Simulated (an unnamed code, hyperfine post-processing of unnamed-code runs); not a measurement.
# Reading the 7Li spectrum of LiTiFeO4

Calculated values: DFT, PBEsol+U, plane-wave PAW, default files (PAW set soft_2), collinear spin, scalar-relativistic (unnamed code), contact and point-dipole shifts scaled to 320 K with Θ = 0 K (a pure Curie law); spin-only moments, above the ordering temperature.

```cif
data_structure
_symmetry_space_group_name_H-M 'P 1'
_symmetry_Int_Tables_number 1
_cell_length_a 7.9059
_cell_length_b 3.9906
_cell_length_c 5.4439
_cell_angle_alpha 111.445
_cell_angle_beta 111.212
_cell_angle_gamma 90.022
_cell_volume 147.28
loop_
_atom_site_label
_atom_site_type_symbol
_atom_site_fract_x
_atom_site_fract_y
_atom_site_fract_z
_atom_site_occupancy
Fe1 Fe 0.48661 0.01495 0.02682 1
Fe2 Fe 0.98661 0.01495 0.02682 1
Ti3 Ti 0.38131 0.24131 0.53452 1
Ti4 Ti 0.88131 0.24131 0.53452 1
O5 O 0.09570 0.23757 0.47079 1
O6 O 0.59570 0.23757 0.47079 1
O7 O 0.25736 0.05888 0.11252 1
O8 O 0.75736 0.05888 0.11252 1
O9 O 0.37895 0.80233 0.58465 1
O10 O 0.87895 0.80233 0.58465 1
O11 O 0.46853 0.48137 0.95328 1
O12 O 0.96853 0.48137 0.95328 1
Li13 Li 0.24702 0.53263 0.06742 1
Li14 Li 0.74702 0.53263 0.06742 1
```

7Li MAS at 7.05 T (116.7 MHz), 40 kHz, 320 K; contact and dipolar shift alone, no orbital or quadrupolar part; lines under 1.5 % of the strongest are left out. Lines of the NMR spectrum (strongest = 100):

```
position (ppm)  intensity
       -3129.4        1.5
       -2786.5        4.3
       -2443.6         10
       -2100.8         20
       -1757.9         28
       -1415.0         33
       -1072.2         20
        -729.3         31
        -386.5         21
         -43.6         40
         299.3         38
         642.1         28
         985.0         28
        1327.8         63
        1670.7         97
        2013.6        100
        2356.4         38
        2699.3        9.0
        3042.1        2.5
```

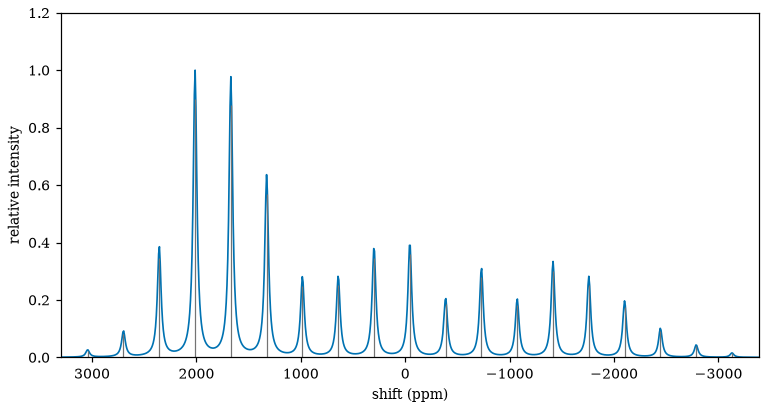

The NMR spectrum, broadened with Lorentzians of width 43 ppm; bars mark the lines.

Q: Find the isotropic shifts among the lines and assign them to the Li sites.

Sidebands are spaced by 343 ppm (the spinning rate over the resonance of 116.7 MHz). An isotropic line need not be the tallest: it is the area-weighted centre of its own family of sidebands, and the one that stays put when the rate is changed. Isotropic shifts: 642 ppm for atom 13 and the 1 atom equivalent to it (5 Fe through links of 87 to 89° (8) and 178° (1)), reduced anisotropy -3237 ppm.

Cost of the run (unnamed code, SCF and fields at the nuclei, PBEsol+U, spin-polarised, LiTiFeO4, 14 atoms, k-mesh 4×7×5, cutoff 420 eV): 1.7 min of wall time on 4 threads of Arm Neoverse V1, shared host.

[Logs are printed without paths, hosts, clocks, repeated set-up lines and the standing remarks that a program may print on its own settings, such as how far it seeks lower states.]

[Hosts, paths, dates, database ids (printed as entryN), source tags and the programs' standing remarks are cut or masked in the printed files.]
